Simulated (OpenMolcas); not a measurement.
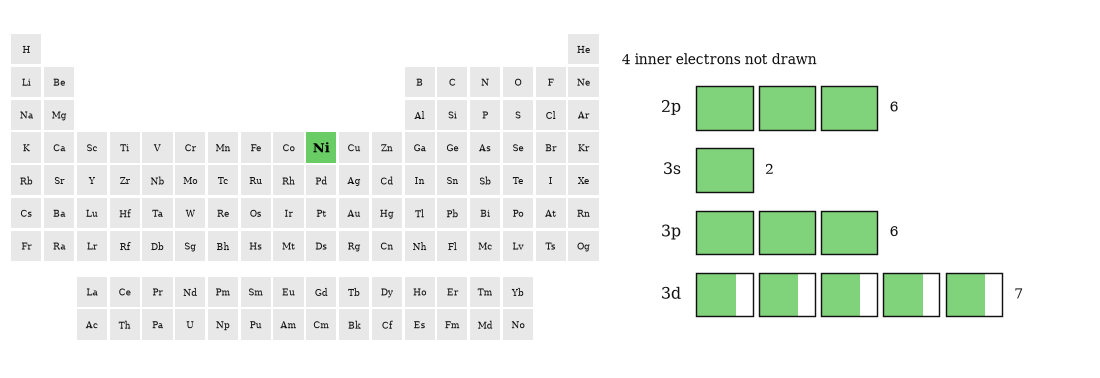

*Left, the place of nickel in the periodic table; right, the outer shells of the leading configuration of the lowest level: a box for each of the 2l + 1 orbitals, shaded by the share of the shell that is filled, with the electron count at the right.*

# Run report: Ni³⁺, multiconfigurational calculation

- system: Ni³⁺, among 6 point charges of −2 e at 1.8 Å, trigonal antiprism (D3d), axial distortion 1.25, whose field is part of the energies.
- method: state-averaged SS-CASPT2, IPEA shift 0.25, imaginary shift 0.1 hartree, closed shells 3s 3p correlated, active space 7 electrons in the shell 3d, basis ANO-RCC-VDZP, DKH2 scalar Hamiltonian, spin-orbit coupling by RASSI with atomic mean-field integrals (OpenMolcas)

## Input file
```
&GATEWAY
Coord
1

Ni 0.0 0.0 0.0
Basis=ANO-RCC-VDZP
Group=XYZ
NoMove
AngMom=0.0 0.0 0.0
AMFI
XField
3 Angstrom 0
0.000000 1.673823 0.662054 -2.000000
1.449573 -0.836912 0.662054 -2.000000
1.449573 0.836912 -0.662054 -2.000000
&SEWARD
&RASSCF
FileOrb=start.orb
Symmetry=1
Spin=4
nActEl=7 0 0
Inactive=3 6
Ras2=5 0
CIRoot=10 10 1
SDav=10
CIMx=300
Iter=120 100
PrWF=0.3
OrbListing=Nothing
MaxOrb=0
>>> COPY $Project.JobIph JOB001
&RASSCF
FileOrb=start.orb
Symmetry=1
Spin=2
nActEl=7 0 0
Inactive=3 6
Ras2=5 0
CIRoot=40 40 1
SDav=40
CIMx=300
Iter=120 100
PrWF=0.3
OrbListing=Nothing
MaxOrb=0
>>> COPY $Project.JobIph JOB002
&RASSI
NrOfJobIphs=2 10 40
1 2 3 4 5 6 7 8 9 10
1 2 3 4 5 6 7 8 9 10 11 12 13 14 15 16 17 18 19 20 21 22 23 24 25 26 27
28 29 30 31 32 33 34 35 36 37 38 39 40
IphNames
JOB001
JOB002
EJob
SpinOrbit
DIPRint=1.0
SOCoupling=1000.0
Subsets=2
Property=9
'ANGMOM' 1 'ANGMOM' 2 'ANGMOM' 3 'MLTPL  1' 1 'MLTPL  1' 2 'MLTPL  1' 3
'AMFI' 1 'AMFI' 2 'AMFI' 3
SOProperty=3
'ANGMOM' 1 'ANGMOM' 2 'ANGMOM' 3
>>> COPY JOB001 $Project.JobIph
&CASPT2
Multistate=10 1 2 3 4 5 6 7 8 9 10
NoMult
Frozen=2 3
IPEA=0.25
Imaginary=0.1
MaxIter=60
WThr=0.0 0.3 0.05
PrWF=0.5
NoMix
>>> COPY JOB002 $Project.JobIph
&CASPT2
Multistate=40 1 2 3 4 5 6 7 8 9 10 11 12 13 14 15 16 17 18 19 20 21 22
23 24 25 26 27 28 29 30 31 32 33 34 35 36 37 38 39 40
NoMult
Frozen=2 3
IPEA=0.25
Imaginary=0.1
MaxIter=60
WThr=0.0 0.3 0.05
PrWF=0.5
NoMix
```

The file start.orb holds starting orbitals from an earlier step. A driver script formed the levels outside the program, from RASSI's spin-orbit matrix and the CASPT2 energies (for multi-state variants, the effective Hamiltonian), averaged over the components of each term or state. The log and the time are those of the CASPT2 step.

Hardware: 1 thread of Arm Neoverse V2, 24 GiB of memory available, shared host.

Launched with:
```bash
OMP_NUM_THREADS=1 MOLCAS_MEM=1689 MOLCAS_PROJECT=a pymolcas a.inp > a.log  # once for each step of the input, in one work folder
```

## The program's output (extracts)
```
--- CASPT2 ---
Orbital specifications:
      -----------------------

      Symmetry species                           1   2
                                                ag  au
      Frozen orbitals                            2   3
      Inactive orbitals                          1   3
      Active orbitals                            5   0
      Secondary orbitals                         7  13
      Deleted orbitals                           0   0
      Number of basis functions                 15  19
Type of calculation                        SS-CASPT2
      Fock operator                              state-specific
      IPEA shift                                 0.25
      Real shift                                 0.00
      Imaginary shift                            0.10
      The input orbitals will be transformed to quasi-canonical
Reference energy:       -1527.5818946177
      E2 (Non-variational):      -0.3780331360
      Shift correction:          -0.0000945947
      E2 (Variational):          -0.3781277307
      Total energy:           -1527.9600223485
      Residual norm:              0.0000003761
      Reference weight:           0.94928
      Contributions to the CASPT2 correlation energy
      Active & Virtual Only:         -0.1535872786
      One Inactive Excited:          -0.1663862536
      Two Inactive Excited:          -0.0580596038
Reference energy:       -1527.5818946004
      E2 (Non-variational):      -0.3781128271
      Shift correction:          -0.0000955633
      E2 (Variational):          -0.3782083904
      Total energy:           -1527.9601029908
      Residual norm:              0.0000000566
      Reference weight:           0.94921
      Contributions to the CASPT2 correlation energy
      Active & Virtual Only:         -0.1536714843
      One Inactive Excited:          -0.1663624393
      Two Inactive Excited:          -0.0580789034
::    CASPT2 Root  1     Total energy:  -1527.96002235
::    CASPT2 Root  2     Total energy:  -1527.96010299
::    CASPT2 Root  3     Total energy:  -1527.95231399
::    CASPT2 Root  4     Total energy:  -1527.93123654
::    CASPT2 Root  5     Total energy:  -1527.93117956
::    CASPT2 Root  6     Total energy:  -1527.90999739
::    CASPT2 Root  7     Total energy:  -1527.90022755
::    CASPT2 Root  8     Total energy:  -1527.85636282
::    CASPT2 Root  9     Total energy:  -1527.85641460
::    CASPT2 Root 10     Total energy:  -1527.78208383
--- CASPT2 ---
Orbital specifications:
      -----------------------

      Symmetry species                           1   2
                                                ag  au
      Frozen orbitals                            2   3
      Inactive orbitals                          1   3
      Active orbitals                            5   0
      Secondary orbitals                         7  13
      Deleted orbitals                           0   0
      Number of basis functions                 15  19
Type of calculation                        SS-CASPT2
      Fock operator                              state-specific
      IPEA shift                                 0.25
      Real shift                                 0.00
      Imaginary shift                            0.10
      The input orbitals will be transformed to quasi-canonical
Reference energy:       -1527.4921599547
      E2 (Non-variational):      -0.3826540780
      Shift correction:          -0.0000927201
      E2 (Variational):          -0.3827467981
      Total energy:           -1527.8749067528
      Residual norm:              0.0000006410
      Reference weight:           0.94945
      Contributions to the CASPT2 correlation energy
      Active & Virtual Only:         -0.1549123238
      One Inactive Excited:          -0.1702576258
      Two Inactive Excited:          -0.0574841284
Reference energy:       -1527.4921599401
      E2 (Non-variational):      -0.3826349357
      Shift correction:          -0.0000927475
      E2 (Variational):          -0.3827276832
      Total energy:           -1527.8748876233
      Residual norm:              0.0000005833
      Reference weight:           0.94945
      Contributions to the CASPT2 correlation energy
      Active & Virtual Only:         -0.1549128500
      One Inactive Excited:          -0.1702372688
      Two Inactive Excited:          -0.0574848168
::    CASPT2 Root  1     Total energy:  -1527.87490675
::    CASPT2 Root  2     Total energy:  -1527.87488762
::    CASPT2 Root  3     Total energy:  -1527.86284647
::    CASPT2 Root  4     Total energy:  -1527.86279882
::    CASPT2 Root  5     Total energy:  -1527.86343000
::    CASPT2 Root  6     Total energy:  -1527.86316929
::    CASPT2 Root  7     Total energy:  -1527.85610326
::    CASPT2 Root  8     Total energy:  -1527.85600437
::    CASPT2 Root  9     Total energy:  -1527.85266037
::    CASPT2 Root 10     Total energy:  -1527.85263063
::    CASPT2 Root 11     Total energy:  -1527.83999981
::    CASPT2 Root 12     Total energy:  -1527.83722882
::    CASPT2 Root 13     Total energy:  -1527.83714986
::    CASPT2 Root 14     Total energy:  -1527.84178699
::    CASPT2 Root 15     Total energy:  -1527.81805983
::    CASPT2 Root 16     Total energy:  -1527.81813083
::    CASPT2 Root 17     Total energy:  -1527.82222370
::    CASPT2 Root 18     Total energy:  -1527.81490683
::    CASPT2 Root 19     Total energy:  -1527.81500232
::    CASPT2 Root 20     Total energy:  -1527.80656934
::    CASPT2 Root 21     Total energy:  -1527.79803927
::    CASPT2 Root 22     Total energy:  -1527.78928072
::    CASPT2 Root 23     Total energy:  -1527.78921012
::    CASPT2 Root 24     Total energy:  -1527.78248778
::    CASPT2 Root 25     Total energy:  -1527.78185327
::    CASPT2 Root 26     Total energy:  -1527.78189949
::    CASPT2 Root 27     Total energy:  -1527.77910531
::    CASPT2 Root 28     Total energy:  -1527.77915821
::    CASPT2 Root 29     Total energy:  -1527.73233201
::    CASPT2 Root 30     Total energy:  -1527.73129813
```

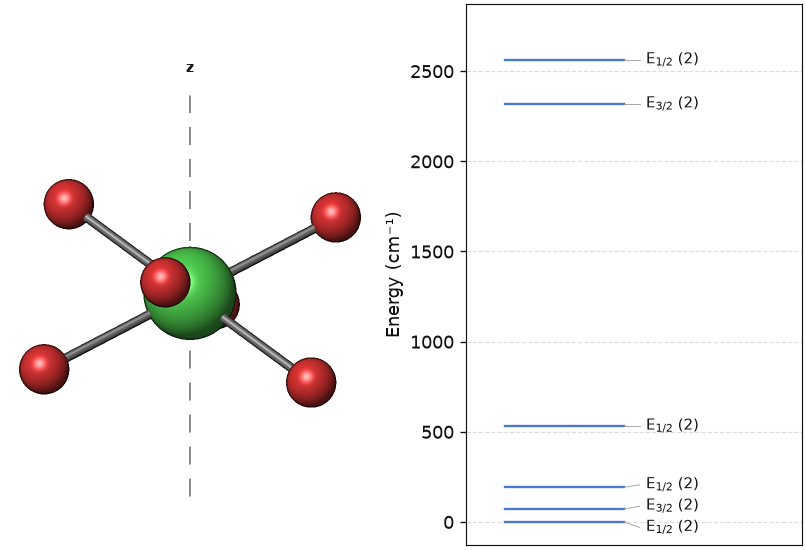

*Ni³⁺ (3d⁷) among 6 point charges of −2 e at 1.8 Å, arranged as: trigonal antiprism (D3d), axial distortion 1.25, with its levels. Labels give the representation in O, Td, D4 or D3 as the site allows (double group for half-integer spin) where it could be assigned and, in brackets, the degeneracy; spin-free states, where drawn, share the zero of the spin-orbit levels.*

The ground level is E₁/₂, a Kramers doublet, 100 % from states of spin multiplicity 4. Its principal g values are 0.01, 4.98 and 4.98, easy-plane. The next level lies at 70 cm⁻¹ (E₃/₂).

## Key numbers

- outcome: converged
- energy of the lowest spin-free term: −1527.96006 hartree
- energy of the lowest spin-orbit level: −1527.96233 hartree
- CASPT2 correlation energy: −0.3782 hartree
- largest spread among components of a term: 21.7 cm⁻¹
- lowest reference weight: 0.944
- wall time: 2.6 s

## Remarks

Limits: point charges lack covalency, field too small at true ligand charges; small active space favours high spin, ground spin may be wrong.
